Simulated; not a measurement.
# The substitutional impurity Se_O in ZnO (P6_3mc) at charge −1, part 2 of 2

One charge state (−1) of a substitutional impurity in ZnO (P6_3mc), run in a cell of 72 host atoms with 1 O taken out and 1 Se put in.

Plane-wave PAW DFT, r2SCAN; relaxation and single points of a defect supercell at fixed charge in a uniform background.

So far: The structure; Relaxation, r2SCAN.

## 2. Relaxation, r2SCAN (continued)

Level of this step: plane-wave PAW DFT, r2SCAN; relaxation of all atoms of a defect supercell at fixed charge in a uniform background; PAW set soft_1.

Relaxation path:

```
step  energy less that of the first step (eV)  largest force component (eV/Å)
   1                                   0.0000                          9.3789
   2                                  -4.1022                          2.2581
   3                                  -5.2580                          0.1360
   4                                  -5.2809                          0.0472
   5                                  -5.2813                          0.0258
   6                                  -5.2815                          0.0053
```

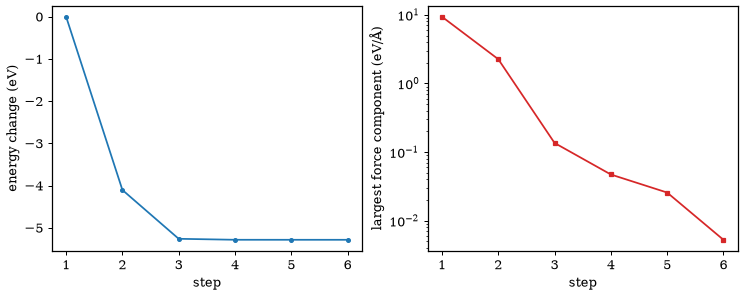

Energy and largest force along the relaxation.

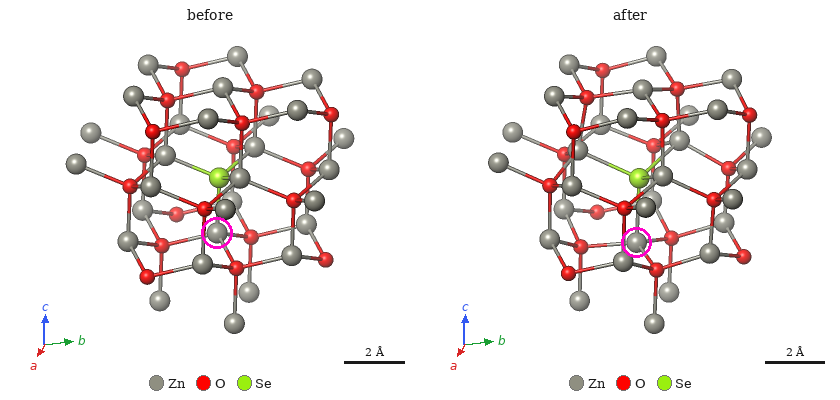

Before and after: the atoms that start within 5 Å of the centre. Zn33, which moves most, is ringed if it is among them.

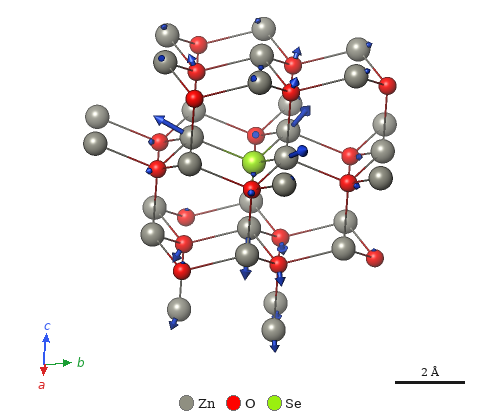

Displacements in the relaxation from the typed sites near the centre, exaggerated, the mean shift taken out; the longest in the cell stands for 0.42 Å.

The atoms that moved most (Å, from the sites as typed, ahead of the random displacement, the mean shift of all atoms taken out):

```
atom      dx      dy      dz  length
Zn33   0.001  -0.002  -0.420   0.420
Zn62   0.259   0.151   0.143   0.332
Zn38  -0.258   0.149   0.140   0.330
Zn30  -0.001  -0.295   0.142   0.327
 O60   0.053   0.030  -0.129   0.143
 O28   0.000  -0.063  -0.128   0.142
 O36  -0.053   0.029  -0.126   0.140
Zn58   0.031   0.018  -0.120   0.125
```

The largest force component ends at 0.0053 eV/Å, within the tolerance of 0.02 eV/Å. The energy fell by 5.28 eV, counted from the randomly displaced start.

Neighbours of Se35 at the end:

```
atom  distance (Å)
Zn62         2.315
Zn30         2.316
Zn38         2.317
Zn33         2.346
Zn37         3.229
 O67         3.295
 O59         3.295
 O27         3.297
 O43         3.298
  O3         3.299
 O11         3.300
 O36         3.303
 O60         3.303
 O28         3.306
```

## 3. Levels and charges at this geometry

The relaxed structure is kept and the sampling changed to a 2×2×2 shifted mesh. This run also reports how far each state near the gap is spread, and the spin density at the nuclei.

The sampling is now a 2×2×2 shifted mesh.

The input, qm1_M1.point/input.yaml:

```yaml
crystal:
  checkpoint: "../qm1_M1.relax.run"
  host: checkpoint
total_charge: -1
basis:
  ecutwfc: 500
  xc_grid: 2
hamiltonian:
  xc: r2scan
  pseudopotentials: { kind: paw, paw: { folder: soft_1 } }
kpoints:
  mp_grid: { grid: [2, 2, 2], shift: [0.5, 0.5, 0.5] }
magnetization:
  spin_polarized: true
  initial_magnetization: 1
  spin_locking: { lock_magnetization: hard }
scf:
  occupations: { method: fermi_dirac, width: 0.01 }
  max_iter: 60
output:
  forces: true
  eigenvalues: true
  charged_corrections:
    epsilon: [5.3, 5.3, 5.34]
    static_epsilon: [10.07, 10.07, 10.93]
    defect_position: [0.555556, 0.444444, 0.439946]
  eigenstates: { localisation: true }
  populations: true
  efg: {}
  band_densities: [{ bands: [v1, v1] }, { bands: [c1, c1] }]
  write_density: true
  write_potential: true
  volumetric_format: npy
  elf: true
checkpoint:
  read: "../qm1_M1.relax.run"
  write: "../qm1_M1.point.run"
  compress: false
  write_wavefunctions: false
  write_every: 100000
```

The run is started by

```
$ dft run input.yaml --threads 4 --pin off --max-ram 15073MiB --backend cpu --events-out ev --progress --plain --runs-dir out
```

Numbers of over 12 decimals in the logs are rounded to 6 here.

The program printed:

```text
[...]
crystal.checkpoint: the structure is that of <dir>, a `relax` run, at its step 6: its result, under r2scan at a charge of -1 e; 72 atoms read, 0 with a starting moment; crystal.structure_sha256 for this input is
[...]
Crystal: 72 atoms, lattice volume = 850.248 Å³
Basis set: ecut = 500 eV, 21561 PW (Γ), exchange–correlation on 144×144×160 points (8 copies of the dense FFT grid, shifted against one another)
Bands: 402, of which v1, the nominal top of the filled ones, is band 330 counted from 1 (329 counted from 0)
Symmetry: 1 space group operations
[...]
k-points: 4 of 8 (time reversal used)
[...]
Stability of the state it starts from, as read at its close in the collinear treatment: not read, because the mixer in use, unlike msr1, does not test its closes by its own steps (another_mixer); its run was given moments
Starting moments: Σ|m| = 1 μB on 72 of 72 sites; this step starts from the density that it was given
[...]
SCF iter   9: F=-145117.144032 eV  HF=-145117.144032 eV  |F-HF|=1.80e-9  |Δ(HF+E_count)|=   1.05e-8  Δρ=1.48e-6 (↑1.48e-6 ↓1.44e-6)  dr2=4.47e-8  dr2_τ=5.32e-10  dr2_m=5.15e-10  M=1.000 μB ∫|m|=1.028 μB  ethr=1.52e-11  ⟨swp⟩=7.2  Hψ=17244  notcnv=0
SCF 1 converged in 9 iterations: F = -145117.144032 eV  dr2 = 4.47e-8
[...]
this state was not tested for a lower state beside it, because the mixer in use, unlike msr1, does not test its closes by its own steps (another_mixer; see scf.mixing.algorithm and scf.lower_state_search)
SCF converged after 9 iterations
Magnetization: 1.0000 μB (330.0000 up, 329.0000 down)
Absolute magnetization: 1.0408 μB (∫|ρ↑−ρ↓|, with the PAW one-centre terms)
[...]
Per-site moments (μB) at R_I (Å): [(0.0020788, 0.810442), (0.00204435, 0.809756), (0.00858323, 0.799289), [... 69 left out ...]
Free energy (F): -145117.144032 eV
[...]
Internal energy: -145117.144032 eV  (E = F + TS)
E sigma→0 (E₀):  -145117.144032 eV
Fermi energy:    9.541881 (↑ 10.200575, ↓ 8.300369) eV
[...]
--- Forces (eV/Å), atoms counted from 1 ---
  atom   1  Zn    -0.00879124     0.00720550     0.00732885
  atom   2  Zn     0.00840949    -0.00497478     0.00777610
  [... 24 atoms left out ...]
  atom  27  O     -0.01033853    -0.00305477    -0.00193756
  [... 2 atoms left out ...]
  atom  30  Zn     0.01209886    -0.00105407     0.00896958
  [... 2 atoms left out ...]
  atom  33  Zn    -0.00647398     0.00584495    -0.00111631
  [... 1 atom left out ...]
  atom  35  Se    -0.01405874    -0.00173948    -0.00819154
  [... 1 atom left out ...]
  atom  37  Zn    -0.00199747     0.00856677     0.00536846
  atom  38  Zn     0.00948565    -0.00354214     0.00797742
  [... 4 atoms left out ...]
  atom  43  O     -0.01180749    -0.00869584    -0.00588818
  [... 15 atoms left out ...]
  atom  59  O     -0.00299064     0.00926141    -0.00515704
  [... 2 atoms left out ...]
  atom  62  Zn     0.00638306    -0.00728933     0.00634625
  [... 4 atoms left out ...]
  atom  67  O     -0.00239241     0.01060278    -0.00953044
  [... 5 atoms left out ...]
  max |Σ_I F_I| component: 4.60e-3 eV/Å
--- PAW observables at the nuclei: V_zz in 10²¹ V/m², potentials from the cell's mean, atoms counted from 1 ---
  [... 52 lines on atoms farther from the defect left out ...]
  atom  27  O  V_zz =    -2.479463   η = 0.7564   by run symmetry: allowed
            electrostatic potential = -624.271383 V   contact ρ = 2155.550680 e/Å³   contact ρ_s (e/Å³): all electrons +0.375756, valence +0.374368
  [... 4 lines on atoms farther from the defect left out ...]
  atom  30  Zn V_zz =    +3.469850   η = 0.1573   by run symmetry: allowed
[...]
atom  33  Zn V_zz =    +4.640368   η = 0.0269   by run symmetry: allowed
[...]
atom  35  Se V_zz =    +2.577439   η = 0.2469   by run symmetry: allowed
[...]
atom  37  Zn V_zz =    +2.077646   η = 0.0458   by run symmetry: allowed
[...]
atom  38  Zn V_zz =    +3.566442   η = 0.1670   by run symmetry: allowed
[...]
atom  43  O  V_zz =    -2.465304   η = 0.7644   by run symmetry: allowed
[...]
atom  59  O  V_zz =    -2.496731   η = 0.7645   by run symmetry: allowed
[...]
atom  62  Zn V_zz =    +3.514795   η = 0.1459   by run symmetry: allowed
[...]
atom  67  O  V_zz =    -2.566089   η = 0.7580   by run symmetry: allowed
[...]
F Makov-Payne    = n/a  (the rows are of the electrons' constant alone; dft place-levels tells what screens the charge)
[...]
--- Band table (eV; the first three rows and the last of 8) ---
[...]
[... further k-points left out ...]
--- Löwdin populations: 72 sites ---
  site symbol       q [e]    m [muB]
     0     Zn     10.5313     0.0148
     1     Zn     10.5346     0.0171
  [... 24 atoms left out ...]
    26      O      7.3243     0.0104
  [... 2 atoms left out ...]
    29     Zn     10.5716     0.0118
  [... 2 atoms left out ...]
    32     Zn     10.5652     0.0107
  [... 1 atom left out ...]
    34     Se     17.1793     0.0179
  [... 1 atom left out ...]
    36     Zn     10.5378     0.0174
    37     Zn     10.5724     0.0123
  [... 4 atoms left out ...]
    42      O      7.3242     0.0104
  [... 15 atoms left out ...]
    58      O      7.3242     0.0104
  [... 2 atoms left out ...]
    61     Zn     10.5716     0.0118
  [... 4 atoms left out ...]
    66      O      7.3240     0.0096
  [... 5 atoms left out ...]
  spilling = 0.009199 (of n_electrons = 659.000000)
--- Band densities, each state counted as filled ---
  window                                       electrons  max residual (eV)  cut levels
  bands: [v1, v1]                    1.000000 + 1.000000             1.4e-4           0
  bands: [c1, c1]                    1.000000 + 1.000000             1.3e-4           0
```

The job ended after 7.9 min (4 threads of Arm Neoverse V1, shared host; peak memory 8.4 GiB).

Under r2SCAN at a 2×2×2 shifted mesh the largest force component on this structure is 0.02 eV/Å.

States next to the filling edge at the first k-point, on the run's own zero (eigenstates.tsv). The participation number counts the atoms that a state is spread over, of 72; bands count from 0.

```
spin  band  energy (eV)  occupation  participation  largest share on  share
down   323        6.736        1.00           51.7               O63   0.04
down   324        6.835        1.00           55.3               O20   0.03
down   325        6.892        1.00           53.5              Se35   0.03
down   326        7.001        1.00           13.1              Se35   0.24
down   327        7.113        1.00           12.3              Se35   0.24
down   328        7.218        1.00           11.6              Se35   0.24
down   329        9.861        0.00           70.8               O24   0.02
down   330       10.695        0.00           59.6               O48   0.03
down   331       10.784        0.00           58.1               O39   0.03
down   332       11.030        0.00           68.3               O23   0.02
down   333       11.599        0.00           58.3               O52   0.03
  up   324        6.818        1.00           55.4               O20   0.03
  up   325        6.876        1.00           53.5              Se35   0.03
  up   326        6.984        1.00           13.0              Se35   0.24
  up   327        7.096        1.00           12.3              Se35   0.24
  up   328        7.202        1.00           11.5              Se35   0.24
  up   329        9.817        1.00           70.7               O24   0.02
  up   330       10.651        0.00           59.6               O48   0.03
  up   331       10.742        0.00           58.2               O39   0.03
  up   332       10.988        0.00           68.2               O23   0.02
  up   333       11.557        0.00           58.2               O52   0.03
  up   334       11.686        0.00           58.7               O39   0.03
```

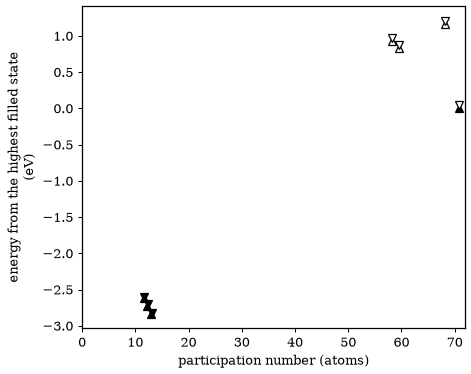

States next to the filling edge at the first k-point: energy against spread. Filled marks are occupied, open marks empty; triangles up and down are the spins.

Valence electrons by atom (Löwdin), nearest atoms first, with the excess over far atoms of the same element, which can also hold differences between inequivalent host sites (the log counts sites from 0):

```
atom  distance from the centre (Å)  electrons  excess
Se35                          0.05     17.179       -
Zn62                          2.30     10.572   0.036
Zn30                          2.30     10.572   0.036
Zn38                          2.30     10.572   0.037
Zn33                          2.40     10.565   0.030
Zn37                          3.18     10.538   0.002
 O67                          3.29      7.324  -0.002
 O59                          3.29      7.324  -0.002
```

The atoms' spheres hold 0.43 of the 1 μB, none over 0.02 μB.

Contact couplings A = (2/3) μ0 ge μB gN μN ρs / (2S h), for each element's most abundant magnetic isotope:

```
atom  isotope  distance from the centre (Å)  contact spin density (e/Å³)  A (MHz)
Se35     77Se                          0.05                         1.04    131.8
 O24      17O                          5.59                        0.556    -50.0
 O16      17O                          5.59                        0.543    -48.7
 O48      17O                          5.59                        0.541    -48.6
 O19      17O                          5.60                        0.536    -48.2
  O8      17O                          4.56                        0.504    -45.3
 O23      17O                          7.63                        0.503    -45.2
 O72      17O                          4.55                        0.502    -45.1
 O39      17O                          5.19                        0.489    -43.9
 O56      17O                          4.55                        0.486    -43.7
```

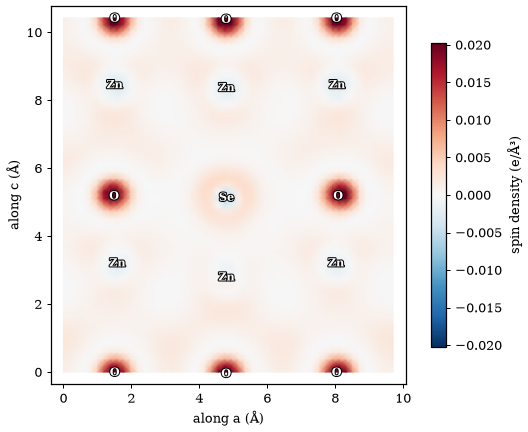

Spin density in the ac plane at fractional y = 0.444, through the centre, with atoms of Zn and O and Se within 0.45 Å of it.

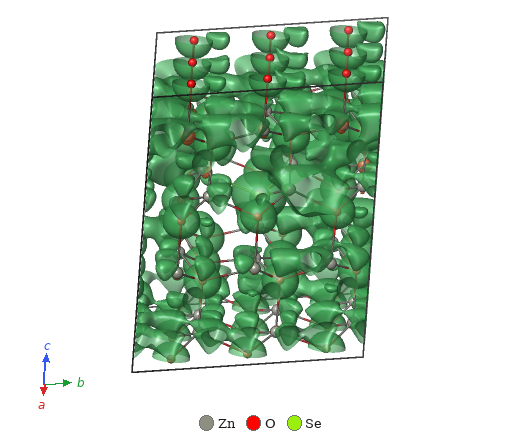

Surfaces of spin density = ±0.0016 e/Å³, which hold about 50 % of the integral of its size. The two colours are the two signs.

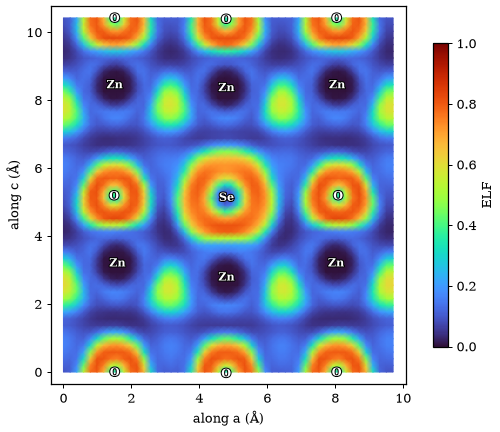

ELF in the ac plane at fractional y = 0.444, through the centre, with atoms of Zn and O and Se within 0.45 Å of it. It is the smooth field of the valence electrons, not physical close to the nuclei.

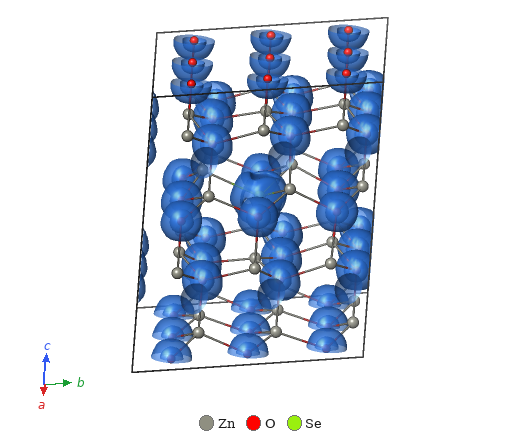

Surface of ELF = 0.76.

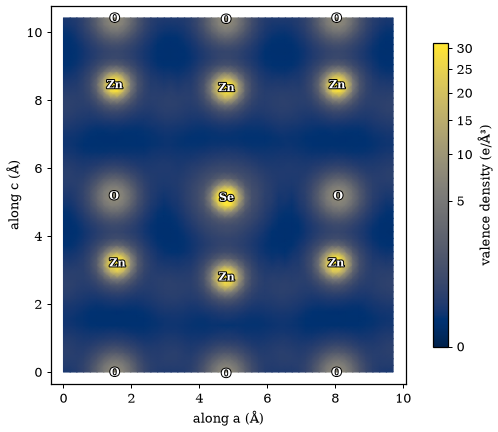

Valence density in the ac plane at fractional y = 0.444, through the centre, with atoms of Zn and O and Se within 0.45 Å of it. It is the smooth field of the valence electrons, not physical close to the nuclei. The colour scale is stretched toward low values.

From the caveats of place-levels on the r2SCAN run of this state at a 2×2×2 shifted mesh, each cut to its opening words:

- charge −1 (1 μB): it parts from the run at its places by a charge that spreads by about 3.2 Å along one vector (1.5 Å or more is wide), by its potential at epsilon [5.3, 5.3, [...]
- charge −1 (1 μB): a band-filling correction moves a carrier to the host's band edge, which changes its energy by -1.252 eV
- charge −1 (1 μB): its displacements don't fall off away from the defect: farther atoms stand 0.033 Å off the host's places
- charge −1 (1 μB): its moments are held at its close (magnetization.spin_locking), by a field of 0.275 eV a Bohr magneton, and its energy and levels are of the state that this [...]
- charge −1 (1 μB): flagged: stability check not made

## 4. What came out

| Quantity | Value |
| --- | --- |
| charge | −1 |
| total moment | 1.00 μB, locked in the input |
| energy gained in the first finished relaxation of this state as set up | 5.28 eV, from the randomly displaced start |
| largest displacement from the ideal sites | 0.42 Å |
| neighbours of Se35 | Zn 2.32, Zn 2.32, Zn 2.32, Zn 2.35, Zn 3.23, O 3.29, O 3.30, O 3.30, O 3.30, O 3.30, O 3.30, O 3.30, O 3.30, O 3.31 Å |
| move of Se35 off its site | 0.05 Å |
| states at the filling edge | highest filled above lowest empty |

What this shows: At charge −1 the cell relaxes by 5.28 eV from its start (a figure that depends in part on that start) in its first finished relaxation; after the last one (r2SCAN) atoms stand up to 0.42 Å from the ideal sites. place-levels (r2SCAN) holds charge −1 at 1 μB, and puts (0/−1) at 1.26 eV (with band filling) above the valence top, with a gap of 1.23 eV. The energy fell by 5.281 eV from the randomly displaced start; against the sites as typed, Zn33 ends farthest off, by 0.42 Å, once the mean shift is taken out. Against a neutral run at the same places, place-levels reads the difference in charge as wide (3.23 Å where it is widest against the cell, wide from 1.46 Å); the carrier so read can be that of either run. Under r2SCAN at a 2×2×2 shifted mesh, the highest filled level lies above the lowest empty one, over k-points or spin channels, under a smearing of 0.01 eV. Under r2SCAN at a 2×2×2 shifted mesh, the place-levels run that reads this state adds a band-filling term of -1.25 eV, which it does where it finds carriers beyond a band edge of the host. Under r2SCAN the spin or a carrier reads as spread out; as far as it is, those hyperfine couplings shrink as the cell grows and aren't those of a centre alone. What this leaves open: r2SCAN makes the gap too small and tends to spread out bound carriers.

[Logs are printed without paths, hosts, clocks, repeated set-up lines and the standing remarks that a program may print on its own settings, such as how far it seeks lower states.]

[Hosts, paths, dates, database ids (printed as entryN), source tags and the programs' standing remarks are cut or masked in the printed files.]

[A defect's name tells the site on which it was built; relaxed atoms can leave that site.]

[For some hosts the program warned that the k-mesh of the response run may be too coarse for force constants and the static dielectric constant; such warnings are not shown here.]
